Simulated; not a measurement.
# Density of states of RbBr

RbBr in the cubic space group Fm3̄m, a = 6.854 Å. A PBEsol calculation by the program (a plane-wave cutoff of 420 eV and 8 × 8 × 8 k-points); the density of states was taken on 12 × 12 × 12 k-points. Zero is the top of the valence band. Much of the empty weight without a curve is what the projection leaves unassigned; part of that should be Rb 4d, which it lacks.

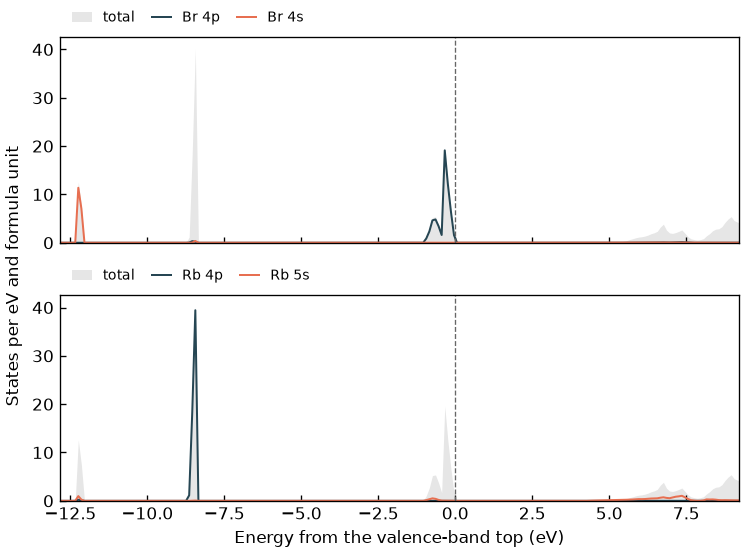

At the top of the valence band, within 1 eV of its edge, the states are nearly all Br 4p (95 %). The gap is 4.2 eV wide. The tallest filled peak in the plot stands near −8.4 eV and is nearly all Rb 4p (98 %). Three groups of filled states stand apart in the plot, at least 3.5 eV from each other: 6 electrons per formula unit between −0.9 and 0.0 eV (Br 4p leads), 6 electrons per formula unit between −8.6 and −8.4 eV (Rb 4p leads) and 2 electrons per formula unit between −12.2 and −12.1 eV (Br 4s leads).

PBEsol as a rule gives too small a gap.

Run time: 5 s on 2 threads of Arm Neoverse V1, shared host (SCF, bands and DOS, PBEsol, RbBr, 2 atoms, k-mesh 8×8×8, cutoff 420 eV, dense mesh 12×12×12).
